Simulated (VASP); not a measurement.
## InBi: structure and properties in VASP

How well does optB86b-vdW reproduce what experiment finds for InBi? The cell is relaxed first, and properties follow on it. The steps: first try, relaxing cell and atoms (optB86b-vdW), density, ELF and potential (optB86b-vdW), band structure (optB86b-vdW), total and projected DOS (optB86b-vdW), bands along the symmetry lines (optB86b-vdW + SOC), volume scan with optB86b-vdW, fit for optB86b-vdW and optical spectrum (optB86b-vdW). The start is a cell from a database of measured crystal structures.

Program: VASP 6.6.1. Level of theory: optB86b-vdW; plane waves and PAW (In_d, Bi_d), in the first sound run; inputs show where later runs differ. Results are calculated unless marked as measured.

The experiments to compare with:

For InBi, layered tetragonal (single crystal grown by modified horizontal Bridgman technique), “Extremely large magnetoresistance induced by hidden three-dimensional Dirac bands in nonmagnetic semimetal InBi” (2018, arxiv:1811.09383) gives, by single crystal X-ray diffraction: lattice constant c 4.776 Å.

### Step 1. The structure

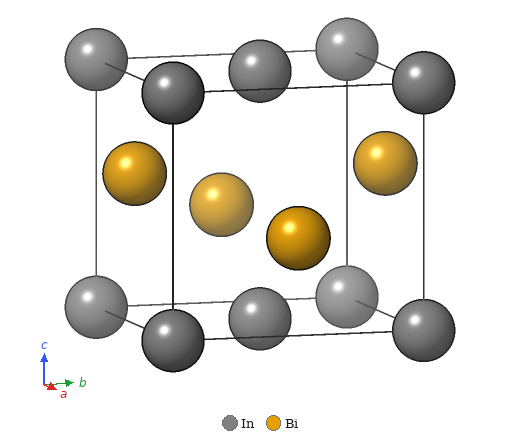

The cell as given, slightly off an axis (indium grey, bismuth orange). Some periodic images of atoms are drawn too.

Coordinates:

```
In Bi
1.0
     5.00500    0.00000    0.00000
     0.00000    5.00500    0.00000
     0.00000    0.00000    4.77100
In Bi
2 2
Direct
  0.00000 0.00000 0.00000
  0.50000 0.50000 0.00000
  0.00000 0.50000 0.39300
  0.50000 0.00000 0.60700
```

### Step 2. First try

This run is made with a changed input; what comes of it follows.

INCAR reads:

```
SYSTEM = InBi
PREC = Normal
ENCUT = 250
EDIFF = 1E-06
NELM = 89
ISMEAR = 1
SIGMA = 0.2
LREAL = .FALSE.
ALGO = Normal
GGA = MK
AGGAC = 0
LUSE_VDW = .TRUE.
PARAM1 = 0.1234
PARAM2 = 1
LASPH = .TRUE.
NBANDS = 34
LORBIT = 11
LWAVE = .FALSE.
LCHARG = .FALSE.
KPAR = 4
IBRION = 2
NSW = 30
ISIF = 3
EDIFFG = -0.01
```

POSCAR reads:

```
InBi
1.0
    5.0050000000      0.0000000000      0.0000000000
    0.0000000000      5.0050000000      0.0000000000
    0.0000000000      0.0000000000      4.7710000000
In Bi
2 2
Direct
    0.0000000000      0.0000000000      0.0000000000
    0.5000000000      0.5000000000      0.0000000000
    0.0000000000      0.5000000000      0.3930000000
    0.5000000000      0.0000000000      0.6070000000
```

KPOINTS reads:

```
Automatic mesh
0
Gamma
5 5 5
0 0 0
```

Potentials, in the order of the species: In_d and Bi_d (PBE family, release 64).

Run with:

```bash
$ mpirun -np 4 vasp_std
```

Log:

```text
[banner, memory and clock lines left out]
running    4 mpi-ranks, on    1 nodes
 distrk:  each k-point on    1 cores,    4 groups
 distr:  one band on    1 cores,    1 groups

 POSCAR found type information on POSCAR InBi
 POSCAR found :  2 types and       4 ions
|                                                                             |
|               ----> ADVICE to this user running VASP <----                  |
|                                                                             |
|     You have switched on vdW-DFT.                                           |
|     This routine was written and supplied by Jiri Klimes. We recommend      |
|     that you carefully read and cite the following publications:            |
|       J. Klimes, D.R. Bowler, A. Michelides                                 |
|          J. Phys.: Cond Matt. 22 022201 (2010)                              |
|       J. Klimes, D.R. Bowler, A. Michelides                                 |
|          Phys. Rev. B. 83, 195131 (2011)                                    |
|     and references therein.                                                 |
|                                                                             |

|                                                                             |
|               ----> ADVICE to this user running VASP <----                  |
|                                                                             |
|     You enforced a specific xc type in the INCAR file but a different       |
|     [... a line on the potential file left out ...]
|     I HOPE YOU KNOW WHAT YOU ARE DOING!                                     |
|                                                                             |

 LDA part: xc-table for (Slater+PW92), standard interpolation
 POSCAR, INCAR and KPOINTS ok, starting setup
 FFT: planning ... GRIDC
 FFT: planning ... GRID_SOFT
 FFT: planning ... GRID
 WAVECAR not read
 entering main loop
       N       E                     dE             d eps       ncg     rms          rms(c)
DAV:   1     0.490026926275E+03    0.49003E+03   -0.19712E+04  1224   0.130E+03
DAV:   2     0.419494205218E+02   -0.44808E+03   -0.44378E+03  1258   0.408E+02
DAV:   3     0.889045594142E+00   -0.41060E+02   -0.40804E+02  1448   0.150E+02
DAV:   4    -0.410971253683E+00   -0.13000E+01   -0.12983E+01  1492   0.281E+01
DAV:   5    -0.453362471333E+00   -0.42391E-01   -0.42389E-01  1780   0.431E+00    0.292E+00
DAV:   6    -0.408100549033E+00    0.45262E-01   -0.10155E-01  1406   0.342E+00    0.157E+00
DAV:   7    -0.397469611044E+00    0.10631E-01   -0.47466E-02  1576   0.193E+00    0.320E-01
DAV:   8    -0.397385567256E+00    0.84044E-04   -0.56297E-03  1534   0.705E-01    0.951E-02
DAV:   9    -0.397481978174E+00   -0.96411E-04   -0.33425E-04  1638   0.136E-01    0.263E-02
DAV:  10    -0.397483957595E+00   -0.19794E-05   -0.28260E-05  1456   0.390E-02    0.549E-03
DAV:  11    -0.397484568081E+00   -0.61049E-06   -0.31346E-06  1016   0.122E-02
   1 F= -.39748457E+00 E0= -.39868636E+00  d E =-.397485E+00
 curvature:   0.00 expect dE= 0.000E+00 dE for cont linesearch  0.000E+00
 trial: gam= 0.00000 g(F)=  0.419E-02 g(S)=  0.731E-02 ort = 0.000E+00 (trialstep = 0.100E+01)
 search vector abs. value=  0.115E-01
 bond charge predicted
       N       E                     dE             d eps       ncg     rms          rms(c)
DAV:   1    -0.444516517318E+00   -0.47033E-01   -0.29274E+00  1714   0.112E+01    0.108E+00
DAV:   2    -0.418110576838E+00    0.26406E-01   -0.66515E-02  1524   0.292E+00    0.594E-01
DAV:   3    -0.406546710826E+00    0.11564E-01   -0.22285E-02  1738   0.155E+00    0.134E-01
DAV:   4    -0.406532141898E+00    0.14569E-04   -0.37296E-03  1342   0.517E-01    0.742E-02
DAV:   5    -0.406514019192E+00    0.18123E-04   -0.21656E-04  1796   0.117E-01    0.432E-02
DAV:   6    -0.406515083413E+00   -0.10642E-05   -0.19979E-05  1480   0.408E-02    0.103E-02
DAV:   7    -0.406514852266E+00    0.23115E-06   -0.10358E-06   706   0.139E-02
   2 F= -.40651485E+00 E0= -.40764619E+00  d E =-.903028E-02
[... from here on, the cycles between the ionic steps are left out ...]
   3 F= -.41050372E+00 E0= -.41166739E+00  d E =-.130192E-01
   4 F= -.41244330E+00 E0= -.41355228E+00  d E =-.193958E-02
   5 F= -.41269644E+00 E0= -.41382050E+00  d E =-.219272E-02
   6 F= -.41317519E+00 E0= -.41428813E+00  d E =-.478755E-03
   7 F= -.41374465E+00 E0= -.41483884E+00  d E =-.104821E-02
   8 F= -.41387005E+00 E0= -.41495229E+00  d E =-.125398E-03
   9 F= -.41387422E+00 E0= -.41495803E+00  d E =-.129568E-03
 curvature:  -1.01 expect dE=-0.100E-03 dE for cont linesearch -0.124E-06
 trial: gam= 0.63990 g(F)=  0.441E-06 g(S)=  0.987E-04 ort =-0.548E-05 (trialstep = 0.172E+01)
 search vector abs. value=  0.193E-03
 bond charge predicted
       N       E                     dE             d eps       ncg     rms          rms(c)
DAV:   1    -0.417017450734E+00   -0.31427E-02   -0.14337E-01  1424   0.323E+00    0.311E-01
DAV:   2    -0.414799188678E+00    0.22183E-02   -0.68552E-03  1424   0.992E-01    0.165E-01
DAV:   3    -0.413917642494E+00    0.88155E-03   -0.23558E-03  1516   0.565E-01    0.385E-02
DAV:   4    -0.413908051938E+00    0.95906E-05   -0.39788E-04  1396   0.181E-01    0.172E-02
DAV:   5    -0.413904798450E+00    0.32535E-05   -0.17742E-05  1824   0.337E-02    0.107E-02
DAV:   6    -0.413904842044E+00   -0.43594E-07   -0.18078E-06   798   0.134E-02
  10 F= -.41390484E+00 E0= -.41500566E+00  d E =-.306212E-04
 trial-energy change:   -0.000031  1 .order   -0.000023   -0.000165    0.000119
 step:   1.0678(harm=  1.0017)  dis= 0.00084  next Energy=    -0.413927 (dE=-0.529E-04)
 reached required accuracy - stopping structural energy minimisation
```

Run time: 97 s. Hardware: 4 MPI ranks of Intel Xeon Platinum 8259CL at 2.50GHz (Skylake/Cascade Lake), shared host; peak memory 0.98 GiB; 6.4 min of CPU time.

The logs omit lines about the potential files and the build; timing stands in the text.

Parts of OUTCAR (step 2):

```text
ion  position               nearest neighbor table
   1  0.000  0.000  0.000-   3 3.13   4 3.13   3 3.13   4 3.13   2 3.54   2 3.54   2 3.54   2 3.54
                             4 3.83   4 3.83   3 3.83   3 3.83
   2  0.500  0.500  0.000-   3 3.13   4 3.13   4 3.13   3 3.13   1 3.54   1 3.54   1 3.54   1 3.54
                             4 3.83   4 3.83   3 3.83   3 3.83
   3  0.000  0.500  0.393-   1 3.13   2 3.13   1 3.13   2 3.13   4 3.68   4 3.68   4 3.68   4 3.68
                             2 3.83   1 3.83   2 3.83   1 3.83
   4  0.500  0.000  0.607-   1 3.13   2 3.13   2 3.13   1 3.13   3 3.68   3 3.68   3 3.68   3 3.68
                             1 3.83   2 3.83   1 3.83   2 3.83

  LATTYP: Found a simple tetragonal cell.
 ALAT       =     5.0050000000
 C/A-ratio  =     0.9532467532

 Subroutine GETGRP returns: Found 16 space group operations
 (whereof  8 operations were pure point group operations)

The static configuration has the point symmetry D_2d.
 The point group associated with its full space group is D_4h.

 Found     18 irreducible k-points:

   k-points           NKPTS =     18   k-points in BZ     NKDIM =     18   number of bands    NBANDS=     34

   dimension x,y,z NGX =    20 NGY =   20 NGZ =   18
   dimension x,y,z NGXF=    40 NGYF=   40 NGZF=   36

   ENCUT  =  250.0 eV  18.37 Ry    4.29 a.u.   6.45  6.45  6.15*2*pi/ulx,y,z

   NELECT =      56.0000    total number of electrons

 k-points in reciprocal lattice and weights: Automatic mesh
   0.00000000  0.00000000  0.00000000       0.008
   0.20000000  0.00000000  0.00000000       0.032
   0.40000000  0.00000000  0.00000000       0.032
   0.20000000  0.20000000  0.00000000       0.032
   0.40000000  0.20000000  0.00000000       0.064
   0.40000000  0.40000000  0.00000000       0.032
   0.00000000  0.00000000  0.20000000       0.016
   0.20000000  0.00000000  0.20000000       0.064
   0.40000000  0.00000000  0.20000000       0.064
[...]
0.40000000  0.20000000  0.40000000       0.128
   0.40000000  0.40000000  0.40000000       0.064

 average (electrostatic) potential at core
       1 -94.0967       2 -94.0967       3-103.6747       4-103.6747

 E-fermi :   6.7560

 k-point     1 :       0.0000    0.0000    0.0000
  band No.  band energies     occupation
    ...
     23       2.4195      2.00000
     24       3.6410      2.00000
     25       3.6410      2.00000
     26       4.2015      2.00000
     27       4.7746      2.00000
     28       7.7221     -0.00000
     29       8.0913     -0.00000
     30       8.0913     -0.00000
     31      10.1196     -0.00000
     32      10.1196     -0.00000
    ...

 k-point     2 :       0.2000    0.0000    0.0000
  band No.  band energies     occupation
    ...
     24       2.5955      2.00000
     25       3.9218      2.00000
     26       4.8191      2.00000
     27       6.1639      2.00023
     28       6.4132      2.03588
     29       7.3416     -0.00028
     30       8.9762     -0.00000
     31       9.0062     -0.00000
     32       9.9800     -0.00000
     33      10.3755     -0.00000
    ...

 k-point     3 :       0.4000    0.0000    0.0000
  band No.  band energies     occupation
    ...
     24       2.3963      2.00000
     25       4.7306      2.00000
     26       5.0598      2.00000
     27       5.4194      2.00000
     28       5.9591      2.00000
     29       8.2143     -0.00000
     30       8.5759     -0.00000
     31       8.6718     -0.00000
     32      10.0260     -0.00000
     33      11.1025      0.00000
    ...

Total vdW correction in eV:      9.8575505

  Total       -0.0398103     -0.0398103     -0.0038932      0.0000000     -0.0000000      0.0000000
  in kB       -0.5347594     -0.5347594     -0.0522958      0.0000000     -0.0000000      0.0000000
  external PRESSURE =      -0.3739382 kB  Pullay stress =       0.0000000 kB

  energy-cutoff  :      250.00
  volume of cell :      119.27
      direct lattice vectors                 reciprocal lattice vectors
     4.966368038  0.000000000  0.000000000     0.201354389  0.000000000  0.000000000
     0.000000000  4.966368038  0.000000000     0.000000000  0.201354389  0.000000000
     0.000000000 -0.000000000  4.835812426     0.000000000 -0.000000000  0.206790486

 POSITION                                       TOTAL-FORCE (eV/Angst)
 -----------------------------------------------------------------------------------
      4.96637     -0.00000      4.83581         0.000000      0.000000      0.000000
      2.48318      2.48318      4.83581        -0.000000      0.000000      0.000000
      0.00000      2.48318      1.94741         0.000000      0.000000     -0.003096
      2.48318      4.96637      2.88840        -0.000000     -0.000000      0.003096
 -----------------------------------------------------------------------------------
    total drift:                               -0.000000      0.000000      0.000000

  FREE ENERGIE OF THE ION-ELECTRON SYSTEM (eV)
  ---------------------------------------------------
  free  energy   TOTEN  =        -0.4139048420 eV

  energy  without entropy=       -0.4172072938  energy(sigma->0) =       -0.41500566

Total vdW correction in eV:      9.8575541

 reached required accuracy - stopping structural energy minimisation

 total charge
# of ion       s       p       d       tot
------------------------------------------
    1        0.998   0.490   9.843  11.332
    2        0.998   0.490   9.843  11.332
    3        1.533   1.343   9.901  12.777
    4        1.533   1.343   9.901  12.777
--------------------------------------------------
tot          5.064   3.666  39.488  48.218

[... 3 further parts left out ...]
```

CONTCAR:

```
InBi
   1.00000000000000
     4.9663680383366549    0.0000000000000000    0.0000000000000000
     0.0000000000000000    4.9663680383366549    0.0000000000000000
     0.0000000000000000   -0.0000000000000000    4.8358124257945292
  In              Bi
     2     2
Direct
     1.0000000000000000    0.0000000000000000    1.0000000000000000
     0.5000000000000000    0.5000000000000000    1.0000000000000000
     0.0000000000000000    0.5000000000000000    0.4027060447191533
     0.5000000000000000    1.0000000000000000    0.5972939552808466
```

The run converged, but on settings that are not sound, so its numbers are not to be trusted.

The fault in the input: cell relaxed at a low cutoff (ENCUT = 250 and PREC = "Normal"). Relax cells at about 1.3 times the default cutoff with PREC = Accurate.

[end of part 1 of 6]

[Lines on the potential files, build, host, timing and source positions are cut from VASP's logs without a mark.]

[Logs are printed without paths, hosts, clocks, repeated set-up lines and the standing remarks that a program may print on its own settings, such as how far it seeks lower states.]

[Hosts, paths, dates, database ids (printed as entryN), source tags and the programs' standing remarks are cut or masked in the printed files.]

[A measured line is paired with the nearest computed mode of its activity, which favours agreement.]

[In band tables of VASP the shares of atoms and orbitals are scaled to a sum of 1 inside the atoms' spheres.]
